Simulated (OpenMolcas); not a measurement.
# Eu²⁺ among point charges: CASSCF levels and susceptibility

Aim: the splitting of the states of Eu²⁺ in the field of 8 point charges, its lowest levels with spin-orbit coupling and its magnetic susceptibility.

Method: state-averaged CASSCF, spin-orbit coupling by RASSI with atomic mean-field integrals. Code: OpenMolcas 26.06.

**1. The system**

```
Species                           : Eu²⁺ (europium, Z = 63, 61 electrons)
Basis                             : ANO-RCC-VTZP [8s7p5d3f2g1h], 104 functions
Scalar Hamiltonian                : DKH2, point nucleus
Inactive shells                   : 1s 2s 2p 3s 3p 3d 4s 4p 4d 5s 5p
Active space                      : 7 electrons in 7 orbitals (4f)
Some configurations of this space : 4f7
Orbitals                          : optimised for the highest spin of each parity, averaged over all roots
```

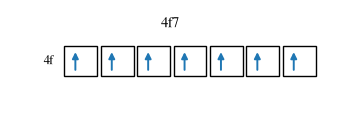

Outer shells as boxes.

The ion sits among 8 point charges of -1 e arranged as a square antiprism (D4d), 3.18 Å from the ion, with a polar angle of 67.0° against the regular 57.3°.

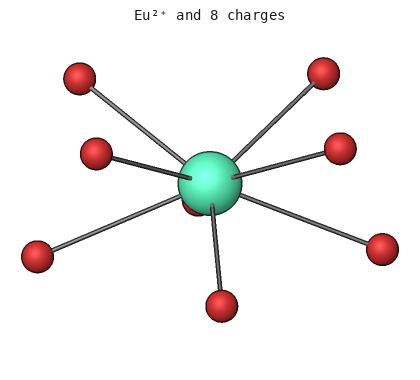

The ion and the point charges (red).

The work runs as a chain of OpenMolcas steps in one folder; each step below is one input file. Labels, J, g values, rates, χT and fits are worked out afterwards by a script from the matrices that RASSI stores.

**2. One- and two-electron integrals**

The input, a.inp:

```
&GATEWAY
Coord
1

Eu 0.0 0.0 0.0
Basis=ANO-RCC-VTZP
Group=NoSym
NoMove
AngMom=0.0 0.0 0.0
AMFI
XField
8 Angstrom 0
2.705206 1.120533 1.240430 -1.000000
-1.120533 2.705206 1.240430 -1.000000
-2.705206 -1.120533 1.240430 -1.000000
1.120533 -2.705206 1.240430 -1.000000
2.705206 -1.120533 -1.240430 -1.000000
1.120533 2.705206 -1.240430 -1.000000
-2.705206 1.120533 -1.240430 -1.000000
-1.120533 -2.705206 -1.240430 -1.000000
&SEWARD
```

Launch:

```console
$ OMP_NUM_THREADS=1 MOLCAS_MEM=2252 MOLCAS_PROJECT=a pymolcas a.inp > a.log
```

What it wrote:

```text
Basis set label: EU.ANO-RCC...8S7P5D3F2G1H.

      Electronic valence basis set:
      ------------------
      Associated Effective Charge  63.000000 au
      Associated Actual Charge     63.000000 au
      Nuclear Model: Point charge

      Shell  nPrim  nBasis  Cartesian Spherical Contaminant
         s      25       8        X
         p      22       7        X
         d      15       5                 X
         f      11       3                 X
         g       4       2                 X
         h       2       1                 X
                  Relativistic Douglas-Kroll-Hess integrals:
                    - DKH order of Hamiltonian: 2
                    - DKH order of Properties : 0
                  Atomic mean-field integrals
```

**3. CASSCF: octets, 1 root**

The input, a.inp:

```
&RASSCF
FileOrb=start.orb
Symmetry=1
Spin=8
nActEl=7 0 0
Inactive=27
Ras2=7
CIRoot=1 1 1
SDav=1
CIMx=300
Iter=120 100
PrWF=0.3
OrbListing=Nothing
MaxOrb=0
>>> COPY $Project.JobIph JOB001
```

start.orb holds the contracted functions of the basis, ordered by shell, or the orbitals of the step before.

What it wrote (excerpt; [...] marks lines left out):

```text
[...]
      Number of active orbitals                  7
[...]
      Spin quantum number                      3.5
[...]
      Active orbitals                            7
[...]
      Number of CSFs                             1
      Number of root(s) required                 1
[...]
      Convergence after 12 iterations
[...]
      Natural orbitals and occupation numbers for root  1
      sym 1:   1.000000   1.000000   1.000000   1.000000   1.000000   1.000000   1.000000
::    RASSCF root number  1 Total energy: -10837.03762874
```

**4. CASSCF: sextets, 48 roots**

The input, a.inp:

```
&RASSCF
FileOrb=start.orb
Symmetry=1
Spin=6
nActEl=7 0 0
Inactive=27
Ras2=7
CIRoot=48 48 1
SDav=48
CIMx=300
Iter=120 100
PrWF=0.3
OrbListing=Nothing
MaxOrb=0
CIOnly
>>> COPY $Project.JobIph JOB002
```

What it wrote (excerpt; [...] marks lines left out):

```text
[...]
      Number of active orbitals                  7
[...]
      Spin quantum number                      2.5
[...]
      Active orbitals                            7
[...]
      Number of CSFs                            48
      Number of root(s) required                48
[...]
      Natural orbitals and occupation numbers for root  1
      sym 1:   0.981583   0.998029   1.020388   1.018255   1.009262   0.991066   0.981417
      Natural orbitals and occupation numbers for root  2
      sym 1:   0.981417   0.998029   1.009262   1.018255   1.020388   0.991066   0.981583
      Natural orbitals and occupation numbers for root  3
      sym 1:   1.000000   1.000000   1.000000   1.000000   1.000000   1.000000   1.000000
::    RASSCF root number  1 Total energy: -10836.86922917
::    RASSCF root number  2 Total energy: -10836.86922917
::    RASSCF root number  3 Total energy: -10836.86871262
[...]
::    RASSCF root number 27 Total energy: -10836.76506195
::    RASSCF root number 28 Total energy: -10836.76505938
::    RASSCF root number 29 Total energy: -10836.76505938
::    RASSCF root number 30 Total energy: -10836.76439577
```

CIOnly: the orbitals of an earlier block are kept, and only the CI is solved.

**5. RASSI: spin-orbit coupling between the states**

The input, a.inp:

```
&RASSI
NrOfJobIphs=2 1 21
1
1 2 3 4 5 6 7 8 9 10 11 12 13 14 15 16 17 18 19 20 21
IphNames
JOB001
JOB002
EJob
SpinOrbit
DIPRint=1.0
SOCoupling=1000.0
Subsets=2
Property=9
'ANGMOM' 1 'ANGMOM' 2 'ANGMOM' 3 'MLTPL  1' 1 'MLTPL  1' 2 'MLTPL  1' 3
'AMFI' 1 'AMFI' 2 'AMFI' 3
SOProperty=3
'ANGMOM' 1 'ANGMOM' 2 'ANGMOM' 3
```

What it wrote (excerpt; [...] marks lines left out):

```text
SPIN-FREE ENERGIES:
  (Shifted by EMIN (a.u.) =     -10837.0376287368)
 SF State       Relative EMIN(au)   Rel lowest level(eV)    D:o, cm**(-1)      L_eff
     1             0.0000000000        0.0000000000              0.0000         0.0
     2             0.1683995657        4.5823856271          36959.4326         1.0
     3             0.1683995657        4.5823856271          36959.4326         1.0
     4             0.1689161185        4.5964417426          37072.8028         1.0
     5             0.1800895281        4.9004857074          39525.0828         6.0
     6             0.1801065386        4.9009485876          39528.8162         6.0
     7             0.1801065386        4.9009485876          39528.8162         6.0
     8             0.1801598326        4.9023987897          39540.5128         6.0
     9             0.1801598326        4.9023987897          39540.5128         6.0
    10             0.1802585623        4.9050853628          39562.1815         6.0
[...]
Eigenvalues of complex Hamiltonian:
   -----------------------------------
  (Shifted by EMIN (a.u.) =     -10837.0376287368)
 SO State       Relative EMIN(au)   Rel lowest level(eV)    D:o, cm**(-1)     J-value
     1            -0.0029455713        0.0000000000              0.0000         3.5
     2            -0.0029455713        0.0000000000              0.0000         3.5
     3            -0.0029439228        0.0000448585              0.3618         3.2
     4            -0.0029439228        0.0000448585              0.3618         3.2
     5            -0.0029406224        0.0001346664              1.0862         2.6
     6            -0.0029406224        0.0001346664              1.0862         2.6
     7            -0.0029356635        0.0002696060              2.1745         1.4
     8            -0.0029356635        0.0002696060              2.1745         1.4
     9             0.1644111312        4.5540078723          36730.5506         2.4
    10             0.1644111312        4.5540078723          36730.5506         2.4
    11             0.1645340439        4.5573524988          36757.5268         2.0
[...]
```

Time for these steps: 60 s (1 thread, shared host).

States without spin-orbit coupling:

| state | degeneracy | E (cm-1) | free-ion L (%) |
| --- | --- | --- | --- |
| octet | 1 | 0 | S (100) |
| sextet | 2 | 36959 | P (100) |
| sextet | 1 | 37073 | P (100) |
| sextet | 1 | 39525 | I (100) |
| sextet | 2 | 39529 | I (100) |
| sextet | 2 | 39541 | I (100) |
| sextet | 2 | 39562 | I (100) |
| sextet | 2 | 39597 | I (100) |
| sextet | 2 | 39647 | I (100) |
| sextet | 2 | 39713 | I (100) |
| sextet | 2 | 44314 | D (100) |
| sextet | 2 | 44514 | D (100) |
| sextet | 1 | 44550 | D (100) |

With spin-orbit coupling:

```json
{"E (cm-1)": "0.0", "Degeneracy": "2", "2S+1": "8", "J": "3.50", "abs mJ (%)": "1/2 (100)", "g": "2.00 7.99 7.99"}
{"E (cm-1)": "0.4", "Degeneracy": "2", "2S+1": "8", "J": "3.50", "abs mJ (%)": "3/2 (100)", "g": "0.00 0.00 5.99"}
{"E (cm-1)": "1.1", "Degeneracy": "2", "2S+1": "8", "J": "3.50", "abs mJ (%)": "5/2 (100)", "g": "0.00 0.00 9.99"}
{"E (cm-1)": "2.2", "Degeneracy": "2", "2S+1": "8", "J": "3.50", "abs mJ (%)": "7/2 (100)", "g": "0.00 0.00 13.98"}
{"E (cm-1)": "36731", "Degeneracy": "2", "2S+1": "6", "J": "2.49", "abs mJ (%)": "1/2 (100)", "g": "2.33 5.59 5.59"}
{"E (cm-1)": "36758", "Degeneracy": "2", "2S+1": "6", "J": "2.40", "abs mJ (%)": "3/2 (100)", "g": "0.00 0.00 6.79"}
{"E (cm-1)": "36966", "Degeneracy": "2", "2S+1": "6", "J": "2.50", "abs mJ (%)": "5/2 (100)", "g": "0.00 0.00 9.43"}
{"E (cm-1)": "37180", "Degeneracy": "2", "2S+1": "6", "J": "2.71", "abs mJ (%)": "1/2 (100)", "g": "1.60 5.73 5.73"}
{"E (cm-1)": "37195", "Degeneracy": "2", "2S+1": "6", "J": "2.19", "abs mJ (%)": "3/2 (100)", "g": "0.00 0.00 5.41"}
{"E (cm-1)": "37366", "Degeneracy": "2", "2S+1": "6", "J": "3.16", "abs mJ (%)": "3/2 (100)", "g": "0.00 0.00 5.64"}
{"E (cm-1)": "37395", "Degeneracy": "2", "2S+1": "6", "J": "2.62", "abs mJ (%)": "1/2 (100)", "g": "2.03 5.83 5.83"}
{"E (cm-1)": "37414", "Degeneracy": "2", "2S+1": "6", "J": "3.50", "abs mJ (%)": "5/2 (100)", "g": "0.00 0.00 8.44"}
{"E (cm-1)": "37548", "Degeneracy": "2", "2S+1": "6", "J": "3.50", "abs mJ (%)": "7/2 (100)", "g": "0.00 0.00 11.94"}
{"E (cm-1)": "40149", "Degeneracy": "2", "2S+1": "6", "J": "5.75", "abs mJ (%)": "1/2 (100)", "g": "0.01 0.01 6.00"}
{"E (cm-1)": "40153", "Degeneracy": "2", "2S+1": "6", "J": "5.74", "abs mJ (%)": "3/2 (100)", "g": "0.00 0.00 7.88"}
{"E (cm-1)": "40157", "Degeneracy": "2", "2S+1": "6", "J": "6.64", "abs mJ (%)": "1/2 (100)", "g": "0.30 0.30 3.23"}
{"E (cm-1)": "40160", "Degeneracy": "2", "2S+1": "6", "J": "5.04", "abs mJ (%)": "1/2 (100)", "g": "2.46 2.46 3.25"}
{"E (cm-1)": "40167", "Degeneracy": "2", "2S+1": "6", "J": "5.20", "abs mJ (%)": "1/2 (100)", "g": "0.34 3.70 3.70"}
{"E (cm-1)": "40169", "Degeneracy": "4", "2S+1": "6", "J": "6.53", "abs mJ (%)": "3/2 (50)", "g": ""}
{"E (cm-1)": "40170", "Degeneracy": "2", "2S+1": "6", "J": "6.31", "abs mJ (%)": "3/2 (100)", "g": "0.00 0.00 5.14"}
{"E (cm-1)": "40170", "Degeneracy": "2", "2S+1": "6", "J": "6.15", "abs mJ (%)": "5/2 (100)", "g": "0.00 0.00 9.89"}
{"E (cm-1)": "40178", "Degeneracy": "2", "2S+1": "6", "J": "8.24", "abs mJ (%)": "1/2 (100)", "g": "1.38 11.22 11.22"}
{"E (cm-1)": "40182", "Degeneracy": "2", "2S+1": "6", "J": "6.09", "abs mJ (%)": "3/2 (100)", "g": "0.00 0.00 3.20"}
{"E (cm-1)": "40183", "Degeneracy": "2", "2S+1": "6", "J": "7.86", "abs mJ (%)": "5/2 (100)", "g": "0.00 0.00 4.02"}
```

Principal g values are given for doublets only; a zero marks a field direction without first-order Zeeman splitting.

Powder χT (cm³ K/mol): 7.79 at 2 K, 7.84 at 5 K, 7.85 at 10 K, 7.86 at 20 K, 7.86 at 50 K, 7.86 at 100 K, 7.86 at 150 K, 7.86 at 200 K, 7.86 at 250 K, 7.86 at 300 K.

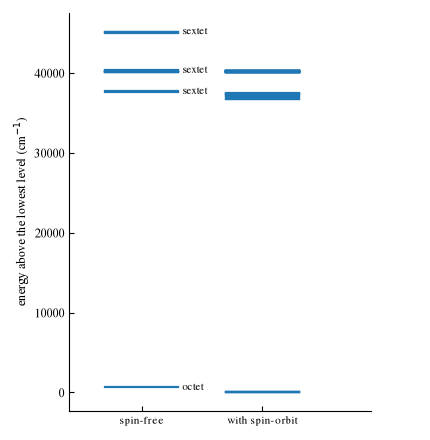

The states in the field without (left) and with (right) spin-orbit coupling.

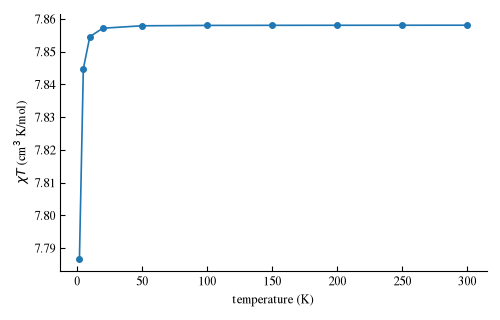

χT against temperature.

Stevens parameters of the J = 7/2 multiplet, 2 cm⁻¹ wide (cm⁻¹): B20 = 6.041e-02.

Orbitals of the lowest block (energies include the constant potential of the surroundings):

| shell | space | energy (hartree) | mean occupation | ⟨r²⟩ (bohr²) |
| --- | --- | --- | --- | --- |
| 1s | inactive | -1788.7882 | 2.000 | 0.000645 |
| 2s | inactive | -297.4727 | 2.000 | 0.0106 |
| 2p | inactive | -265.2993 | 6.000 | 0.00853 |
| 3s | inactive | -66.5934 | 2.000 | 0.0706 |
| 3p | inactive | -56.3068 | 6.000 | 0.0707 |
| 3d | inactive | -42.2797 | 10.000 | 0.0598 |
| 4s | inactive | -13.3385 | 2.000 | 0.363 |
| 4p | inactive | -9.8477 | 6.000 | 0.409 |
| 4d | inactive | -4.8122 | 10.000 | 0.502 |
| 4f | RAS2 |  | 7.000 | 1.04 |
| 5s | inactive | -1.1579 | 2.000 | 2.25 |
| 5p | inactive | -0.2335 | 6.000 | 3.05 |

**6. Summary of results**

```
                 quantity                              value
                   method                             CASSCF
   spin-free ground state  octet, 1-fold in its orbital part
             lowest level       2-fold, g = 2.00, 7.99, 7.99
               next level                           0.4 cm⁻¹
              χT at 300 K                     7.86 cm³ K/mol
effective moment at 300 K                            7.93 μB
```

The spin-free ground state (octet) comes to 100 % from free-ion S terms and keeps the highest spin of the shell. The sextets rest on orbitals optimised for another spin in at least one step, which raises them against the optimised states. Not all states of the active space went into the spin-orbit step. Terms of lower spin are left out of the spin-orbit mixing, so the small splitting that they give the half-filled shell's ground term is missing or unsound. High states of lower spin are left out of the spin-orbit mixing, and CASSCF puts spin-flip levels too high. Point charges carry no covalency, so the field is a model and not that of real ligands.

Timing: the OpenMolcas run behind this took 60 s of wall time on one thread (processor not recorded).
